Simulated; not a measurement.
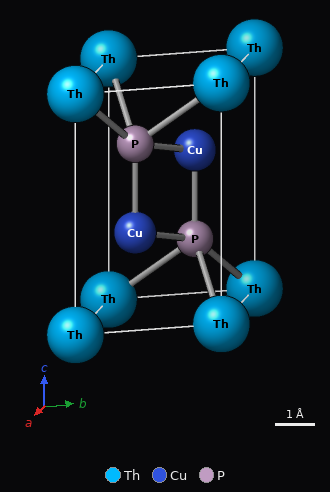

*The structure as given in the input (ball-and-stick view of the cell of the calculation, seen slightly off an axis).*

## Run report: ThCu$_{2}$P$_{2}$, phonon calculation (part 1 of 2)

- system: ThCu$_{2}$P$_{2}$ (P-3m1, 5 atoms in the cell)
- method: DFT PBEsol, scalar-relativistic, plane waves, PAW, no spin polarisation

The structure derives from an entry of the Crystallography Open Database. It belongs to a series of runs on one base structure; here: phonons by finite displacements.

## The input
```yaml
crystal:
  lattice:
    - [3.9633915413, 0.0, 0.0]
    - [-1.9816957706, 3.4323977599, 0.0]
    - [0.0, 0.0, 6.4233601505]
  atoms:
    - { symbol: Th, position: [0.0, 0.0, 0.0] }
    - { symbol: Cu, position: [0.3333333333, 0.6666666667, 0.6394551518] }
    - { symbol: Cu, position: [0.6666666667, 0.3333333333, 0.3605448482] }
    - { symbol: P, position: [0.3333333333, 0.6666666667, 0.2709221305] }
    - { symbol: P, position: [0.6666666667, 0.3333333333, 0.7290778695] }
basis:
  ecutwfc: 420
  ecutrho_ratio: 4
kpoints:
  mp_grid: { grid: [10, 10, 6] }
hamiltonian:
  xc: pbesol
scf:
  occupations: { method: gaussian, width: 0.15 }
output: {}
phonons:
  method: fd
  supercell: [2, 2, 1]
  qpath:
    path:
      - [[0.0, 0.0, 0.0], [0.5, 0.0, 0.0], [0.33333333, 0.33333333, 0.0], [0.0, 0.0, 0.0], [0.0, 0.0, 0.5], [0.5, 0.0, 0.5], [0.33333333, 0.33333333, 0.5], [0.0, 0.0, 0.5]]
      - [[0.5, 0.0, 0.5], [0.5, 0.0, 0.0]]
      - [[0.33333333, 0.33333333, 0.5], [0.33333333, 0.33333333, 0.0]]
    npoints: 6
  temperatures: { t_min: 0, t_max: 1000, t_step: 100 }
```

Hardware: 4 threads of Arm Neoverse V2, 24 GiB of memory available, shared host.

Command:
```bash
dft run input.yaml --threads 4 --pin off --max-ram 8192MiB --backend cpu --events-out ev --progress --plain --runs-dir out
```

## What the program printed
```
Engine: dft, aarch64-unknown-linux-gnu
Pseudopotentials: kind: paw
Pseudopotential: Th, paw, valence charge 12, recommended cutoff 420 eV (normal), Th.paw
Pseudopotential: Cu, paw, valence charge 19, recommended cutoff 420 eV (normal), Cu.paw
Pseudopotential: P, paw, valence charge 5, recommended cutoff 420 eV (normal), P.paw
Functional definition: PBEsol
  exchange = pbesol_x
  correlation = pbesol_c
Crystal: 20 atoms, lattice volume = 349.532 Å³
Basis set: ecut = 420 eV, 6843 PW (Γ), exchange–correlation on 108×108×90 points (8 copies of the dense FFT grid, shifted against one another)
Bands: 141, of which v1, the nominal top of the filled ones, is band 120 counted from 1 (119 counted from 0)
Symmetry: 48 space group operations
k-points: 24 of 150
Non-local potential: Th, projectors of the file, l = 0: 3, l = 1: 2, l = 2: 2, l = 3: 3
Non-local potential: Cu, projectors of the file, l = 0: 3, l = 1: 2, l = 2: 3, l = 3: 1
Non-local potential: P, projectors of the file, l = 0: 2, l = 1: 2, l = 2: 2
PAW form: soft (Blöchl's): semilocal exchange-correlation on the pseudo side does not see the compensation charge
PAW frozen core: Th, regenerated for the run's functional, and the local potential with it (the file was generated under x = pbe(κ = 0.804, μ = 0.2195149727645171), c = pbe(β = 0.06672455060314922))
PAW frozen core: Cu, regenerated for the run's functional, and the local potential with it (the file was generated under x = pbe(κ = 0.804, μ = 0.2195149727645171), c = pbe(β = 0.06672455060314922))
PAW frozen core: P, regenerated for the run's functional, and the local potential with it (the file was generated under x = pbe(κ = 0.804, μ = 0.2195149727645171), c = pbe(β = 0.06672455060314922))
PAW one-centre angular grid: Th, 590 points (default); XC on 64 Gauss nodes
PAW one-centre angular grid: Cu, 590 points (default); XC on 64 Gauss nodes
PAW one-centre angular grid: P, 110 points (default); XC on 64 Gauss nodes
Initial density: handed on by an earlier stage of this run
Initial wavefunctions: those handed on with the density
Functional: x = pbesol(κ = 0.804, μ = 0.12345679012345678), c = pbesol(β = 0.046)
SCF iter   1: F=—  HF=-110870.955356 eV  |F-HF|=—  |Δ(HF+E_count)|=         —  Δρ=9.67e-8  dr2=2.88e-11  ethr=1.00e-12  ⟨swp⟩=3.0  Hψ=8626  notcnv=0
preconditioner: auto → Kerker (q_TF=auto, 2.563 Å⁻¹)  [metal: Δε(μ)=0.066 eV  Ē_g=7.759 eV  σ=0.150 eV  W_gap=0.24  n_scr=94 (ndim 8)  ℏωp=25.7 eV  f_vac=0.009  D(μ)=0.75/eV (n_scr^D=0)]
SCF iter   2: F=-110870.955356 eV  HF=-110870.955356 eV  |F-HF|=5.82e-11  |Δ(HF+E_count)|=  2.91e-11  Δρ=6.04e-8  dr2=1.74e-11  ethr=1.00e-12  ⟨swp⟩=4.0  Hψ=10155  notcnv=0
SCF 1 converged in 2 iterations: F = -110870.955356 eV  dr2 = 1.74e-11
  greatest PAW one-centre occupation: 1.000 electrons in one spin orbital (limit 2), on the Cu atom at site 17 (counted from 0), in its partial waves of l = 0
phonons: the bands overlap, so this run is a metal and interpolates without the dipole-dipole term. If the crystal is really an insulator or semiconductor, its LO-TO splitting is missing
Symmetry: 2 space group operations
k-points: 48 of 150 (time reversal used)
iter 1 solved again at ethr=1.41e-8 eV; its pass at ethr=3.10e-3 eV (dr2=3.38e-5 eV) is discarded
SCF iter   1: F=—  HF=-110870.955033 eV  |F-HF|=—  |Δ(HF+E_count)|=         —  Δρ=7.42e-5  dr2=4.51e-5  ethr=1.41e-8  ⟨swp⟩=3.3  Hψ=27900  notcnv=0  defer=543
preconditioner: auto → Kerker (q_TF=auto, 2.563 Å⁻¹)  [metal: Δε(μ)=0.066 eV  Ē_g=7.760 eV  σ=0.150 eV  W_gap=0.24  n_scr=94 (ndim 8)  ℏωp=25.7 eV  f_vac=0.009  D(μ)=0.75/eV (n_scr^D=0)]
SCF iter   2: F=—  HF=-110870.955012 eV  |F-HF|=—  |Δ(HF+E_count)|=   2.09e-5  Δρ=4.56e-5  dr2=1.95e-5  ethr=1.41e-8  ⟨swp⟩=2.1  Hψ=7298  notcnv=0  defer=543
SCF iter   3: F=—  HF=-110870.955326 eV  |F-HF|=—  |Δ(HF+E_count)|=   3.14e-4  Δρ=1.20e-4  dr2=3.24e-5  ethr=8.14e-9  ⟨swp⟩=2.0  Hψ=9976  notcnv=0  defer=543  recentre
SCF iter   4: F=—  HF=-110870.955320 eV  |F-HF|=—  |Δ(HF+E_count)|=   6.17e-6  Δρ=1.05e-5  dr2=6.97e-7  ethr=8.14e-9  ⟨swp⟩=2.0  Hψ=9060  notcnv=0  defer=543
SCF iter   5: F=—  HF=-110870.955320 eV  |F-HF|=—  |Δ(HF+E_count)|=   1.25e-7  Δρ=1.96e-6  dr2=4.23e-8  ethr=2.90e-10  ⟨swp⟩=2.0  Hψ=9655  notcnv=0  defer=543
SCF iter   6: F=—  HF=-110870.955320 eV  |F-HF|=—  |Δ(HF+E_count)|=   3.17e-9  Δρ=3.27e-6  dr2=2.80e-8  ethr=1.76e-11  ⟨swp⟩=2.0  Hψ=9994  notcnv=0  defer=543
SCF iter   7: F=—  HF=-110870.955320 eV  |F-HF|=—  |Δ(HF+E_count)|=  4.37e-10  Δρ=3.20e-6  dr2=2.41e-8  ethr=1.17e-11  ⟨swp⟩=2.0  Hψ=11739  notcnv=0  defer=543
SCF iter   8: F=—  HF=-110870.955320 eV  |F-HF|=—  |Δ(HF+E_count)|=   3.99e-9  Δρ=9.50e-7  dr2=2.46e-9  ethr=1.01e-11  ⟨swp⟩=2.0  Hψ=8428  notcnv=0  defer=543
SCF iter   9: F=—  HF=-110870.955320 eV  |F-HF|=—  |Δ(HF+E_count)|=  2.18e-10  Δρ=7.00e-7  dr2=1.24e-9  ethr=1.02e-12  ⟨swp⟩=2.0  Hψ=9020  notcnv=0  defer=543
SCF iter  10: F=—  HF=-110870.955320 eV  |F-HF|=—  |Δ(HF+E_count)|=  2.04e-10  Δρ=2.39e-7  dr2=2.01e-10  ethr=1.00e-12  ⟨swp⟩=2.0  Hψ=8731  notcnv=0  defer=543
SCF iter  11: F=—  HF=-110870.955320 eV  |F-HF|=—  |Δ(HF+E_count)|=    0.00e0  Δρ=2.98e-7  dr2=1.99e-10  ethr=1.00e-12  ⟨swp⟩=1.1  Hψ=6126  notcnv=0  defer=543
SCF iter  12: F=—  HF=-110870.955320 eV  |F-HF|=—  |Δ(HF+E_count)|=  1.46e-11  Δρ=1.34e-7  dr2=4.26e-11  ethr=1.00e-12  ⟨swp⟩=1.0  Hψ=6119  notcnv=0  defer=543
SCF iter  13: F=—  HF=-110870.955320 eV  |F-HF|=—  |Δ(HF+E_count)|=  1.46e-11  Δρ=6.74e-8  dr2=1.12e-11  ethr=1.00e-12  ⟨swp⟩=1.0  Hψ=6119  notcnv=0  defer=543
SCF iter  14: F=-110870.955320 eV  HF=-110870.955320 eV  |F-HF|=2.91e-11  |Δ(HF+E_count)|=  1.46e-11  Δρ=2.35e-8  dr2=1.49e-12  ethr=1.00e-12  ⟨swp⟩=6.0  Hψ=26839  notcnv=0
SCF 2 converged in 14 iterations: F = -110870.955320 eV  dr2 = 1.49e-12
  greatest PAW one-centre occupation: 1.000 electrons in one spin orbital (limit 2), on the Cu atom at site 16 (counted from 0), in its partial waves of l = 0
iter 1 solved again at ethr=6.64e-9 eV; its pass at ethr=3.10e-3 eV (dr2=1.59e-5 eV) is discarded
SCF iter   1: F=—  HF=-110870.955330 eV  |F-HF|=—  |Δ(HF+E_count)|=         —  Δρ=5.90e-5  dr2=1.88e-5  ethr=6.64e-9  ⟨swp⟩=3.1  Hψ=25866  notcnv=0  defer=48
SCF iter   2: F=—  HF=-110870.955324 eV  |F-HF|=—  |Δ(HF+E_count)|=   6.46e-6  Δρ=4.27e-5  dr2=9.01e-6  ethr=6.64e-9  ⟨swp⟩=2.0  Hψ=8888  notcnv=0  defer=48
SCF iter   3: F=—  HF=-110870.955323 eV  |F-HF|=—  |Δ(HF+E_count)|=   5.87e-7  Δρ=5.15e-5  dr2=7.35e-6  ethr=3.75e-9  ⟨swp⟩=2.0  Hψ=9433  notcnv=0  defer=48
SCF iter   4: F=—  HF=-110870.955321 eV  |F-HF|=—  |Δ(HF+E_count)|=   1.52e-6  Δρ=7.64e-6  dr2=2.29e-7  ethr=3.06e-9  ⟨swp⟩=2.0  Hψ=9174  notcnv=0  defer=48
SCF iter   5: F=—  HF=-110870.955321 eV  |F-HF|=—  |Δ(HF+E_count)|=   5.09e-9  Δρ=9.44e-6  dr2=2.18e-7  ethr=9.53e-11  ⟨swp⟩=2.0  Hψ=10297  notcnv=0  defer=48
SCF iter   6: F=—  HF=-110870.955321 eV  |F-HF|=—  |Δ(HF+E_count)|=   4.02e-8  Δρ=1.31e-6  dr2=7.65e-9  ethr=9.09e-11  ⟨swp⟩=2.0  Hψ=8865  notcnv=0  defer=48
SCF iter   7: F=—  HF=-110870.955321 eV  |F-HF|=—  |Δ(HF+E_count)|=  7.13e-10  Δρ=7.10e-7  dr2=1.58e-9  ethr=3.19e-12  ⟨swp⟩=2.0  Hψ=9096  notcnv=0  defer=48
SCF iter   8: F=—  HF=-110870.955321 eV  |F-HF|=—  |Δ(HF+E_count)|=  4.22e-10  Δρ=1.14e-6  dr2=3.33e-9  ethr=1.00e-12  ⟨swp⟩=2.0  Hψ=9034  notcnv=0  defer=48  recentre
SCF iter   9: F=—  HF=-110870.955321 eV  |F-HF|=—  |Δ(HF+E_count)|=  4.07e-10  Δρ=5.86e-7  dr2=8.64e-10  ethr=1.00e-12  ⟨swp⟩=2.0  Hψ=10704  notcnv=0  defer=48
SCF iter  10: F=—  HF=-110870.955321 eV  |F-HF|=—  |Δ(HF+E_count)|=  1.31e-10  Δρ=1.02e-7  dr2=4.00e-11  ethr=1.00e-12  ⟨swp⟩=2.1  Hψ=7316  notcnv=0  defer=48
SCF iter  11: F=—  HF=-110870.955321 eV  |F-HF|=—  |Δ(HF+E_count)|=    0.00e0  Δρ=4.23e-8  dr2=1.38e-11  ethr=1.00e-12  ⟨swp⟩=1.0  Hψ=6119  notcnv=0  defer=48
SCF iter  12: F=—  HF=-110870.955321 eV  |F-HF|=—  |Δ(HF+E_count)|=  2.91e-11  Δρ=5.08e-8  dr2=6.41e-12  ethr=1.00e-12  ⟨swp⟩=6.6  Hψ=30111  notcnv=0
SCF iter  13: F=—  HF=-110870.955321 eV  |F-HF|=—  |Δ(HF+E_count)|=    0.00e0  Δρ=5.03e-8  dr2=6.43e-12  ethr=1.00e-12  ⟨swp⟩=6.0  Hψ=27433  notcnv=0
SCF iter  14: F=-110870.955321 eV  HF=-110870.955321 eV  |F-HF|=1.46e-11  |Δ(HF+E_count)|=  1.46e-11  Δρ=2.98e-8  dr2=2.38e-12  ethr=1.00e-12  ⟨swp⟩=4.4  Hψ=24642  notcnv=0
SCF 3 converged in 14 iterations: F = -110870.955321 eV  dr2 = 2.38e-12
  greatest PAW one-centre occupation: 1.000 electrons in one spin orbital (limit 2), on the Cu atom at site 12 (counted from 0), in its partial waves of l = 0
iter 1 solved again at ethr=1.00e-12 eV; its pass at ethr=3.10e-3 eV (dr2=3.73e-10 eV) is discarded
SCF iter   1: F=—  HF=-110870.955333 eV  |F-HF|=—  |Δ(HF+E_count)|=         —  Δρ=3.76e-7  dr2=4.67e-10  ethr=1.00e-12  ⟨swp⟩=2.6  Hψ=24807  notcnv=0
preconditioner: auto → Kerker (q_TF=auto, 2.563 Å⁻¹)  [metal: Δε(μ)=0.065 eV  Ē_g=7.759 eV  σ=0.150 eV  W_gap=0.24  n_scr=94 (ndim 8)  ℏωp=25.7 eV  f_vac=0.009  D(μ)=0.75/eV (n_scr^D=0)]
SCF iter   2: F=—  HF=-110870.955329 eV  |F-HF|=—  |Δ(HF+E_count)|=   4.19e-6  Δρ=2.18e-7  dr2=1.52e-10  ethr=1.00e-12  ⟨swp⟩=2.0  Hψ=11896  notcnv=0
SCF iter   3: F=—  HF=-110870.955329 eV  |F-HF|=—  |Δ(HF+E_count)|=    0.00e0  Δρ=1.89e-7  dr2=9.94e-11  ethr=1.00e-12  ⟨swp⟩=1.0  Hψ=6119  notcnv=0
SCF iter   4: F=—  HF=-110870.955329 eV  |F-HF|=—  |Δ(HF+E_count)|=  1.46e-11  Δρ=1.38e-7  dr2=4.84e-11  ethr=1.00e-12  ⟨swp⟩=1.0  Hψ=6119  notcnv=0
SCF iter   5: F=-110870.955329 eV  HF=-110870.955329 eV  |F-HF|=0.00e0  |Δ(HF+E_count)|=  1.46e-11  Δρ=4.05e-8  dr2=5.62e-12  ethr=1.00e-12  ⟨swp⟩=6.1  Hψ=30641  notcnv=0
SCF 4 converged in 5 iterations: F = -110870.955329 eV  dr2 = 5.62e-12
  greatest PAW one-centre occupation: 1.000 electrons in one spin orbital (limit 2), on the Cu atom at site 7 (counted from 0), in its partial waves of l = 0
iter 1 solved again at ethr=2.31e-8 eV; its pass at ethr=3.10e-3 eV (dr2=5.55e-5 eV) is discarded
SCF iter   1: F=—  HF=-110870.955059 eV  |F-HF|=—  |Δ(HF+E_count)|=         —  Δρ=1.32e-4  dr2=2.62e-5  ethr=2.31e-8  ⟨swp⟩=3.0  Hψ=27598  notcnv=0  defer=48
SCF iter   2: F=—  HF=-110870.955046 eV  |F-HF|=—  |Δ(HF+E_count)|=   1.37e-5  Δρ=7.29e-5  dr2=8.55e-6  ethr=1.09e-8  ⟨swp⟩=2.5  Hψ=10177  notcnv=0  defer=48
SCF iter   3: F=—  HF=-110870.955343 eV  |F-HF|=—  |Δ(HF+E_count)|=   2.98e-4  Δρ=9.74e-5  dr2=2.18e-5  ethr=3.56e-9  ⟨swp⟩=2.0  Hψ=11546  notcnv=0  defer=48  recentre
SCF iter   4: F=—  HF=-110870.955339 eV  |F-HF|=—  |Δ(HF+E_count)|=   4.04e-6  Δρ=6.70e-6  dr2=1.14e-7  ethr=3.56e-9  ⟨swp⟩=2.0  Hψ=11882  notcnv=0  defer=48
SCF iter   5: F=—  HF=-110870.955339 eV  |F-HF|=—  |Δ(HF+E_count)|=   5.65e-8  Δρ=7.14e-6  dr2=1.19e-7  ethr=4.74e-11  ⟨swp⟩=2.0  Hψ=11871  notcnv=0  defer=48
SCF iter   6: F=—  HF=-110870.955339 eV  |F-HF|=—  |Δ(HF+E_count)|=   2.12e-8  Δρ=2.25e-6  dr2=1.72e-8  ethr=4.74e-11  ⟨swp⟩=2.0  Hψ=9038  notcnv=0  defer=48
SCF iter   7: F=—  HF=-110870.955339 eV  |F-HF|=—  |Δ(HF+E_count)|=   2.98e-9  Δρ=5.85e-7  dr2=2.25e-9  ethr=7.17e-12  ⟨swp⟩=2.0  Hψ=8627  notcnv=0  defer=48
SCF iter   8: F=—  HF=-110870.955339 eV  |F-HF|=—  |Δ(HF+E_count)|=  2.91e-11  Δρ=9.15e-7  dr2=2.04e-9  ethr=1.00e-12  ⟨swp⟩=2.0  Hψ=9194  notcnv=0  defer=48
SCF iter   9: F=—  HF=-110870.955339 eV  |F-HF|=—  |Δ(HF+E_count)|=  3.06e-10  Δρ=3.21e-7  dr2=2.82e-10  ethr=1.00e-12  ⟨swp⟩=2.0  Hψ=8828  notcnv=0  defer=48
SCF iter  10: F=—  HF=-110870.955339 eV  |F-HF|=—  |Δ(HF+E_count)|=  7.28e-11  Δρ=7.46e-8  dr2=1.82e-11  ethr=1.00e-12  ⟨swp⟩=1.0  Hψ=6119  notcnv=0  defer=48
SCF iter  11: F=—  HF=-110870.955339 eV  |F-HF|=—  |Δ(HF+E_count)|=  2.91e-11  Δρ=6.32e-8  dr2=1.29e-11  ethr=1.00e-12  ⟨swp⟩=6.6  Hψ=28408  notcnv=0
SCF iter  12: F=-110870.955339 eV  HF=-110870.955339 eV  |F-HF|=0.00e0  |Δ(HF+E_count)|=  2.91e-11  Δρ=4.38e-8  dr2=5.01e-12  ethr=1.00e-12  ⟨swp⟩=5.0  Hψ=26642  notcnv=0
SCF 5 converged in 12 iterations: F = -110870.955339 eV  dr2 = 5.01e-12
  greatest PAW one-centre occupation: 1.000 electrons in one spin orbital (limit 2), on the Cu atom at site 11 (counted from 0), in its partial waves of l = 0
iter 1 solved again at ethr=6.03e-12 eV; its pass at ethr=3.10e-3 eV (dr2=1.45e-8 eV) is discarded
```

The PBEsol phonon run behind this took 7.7 min of wall time on 4 threads of Arm Neoverse V2. The machine was shared, so the time is rough. The program was a development build.
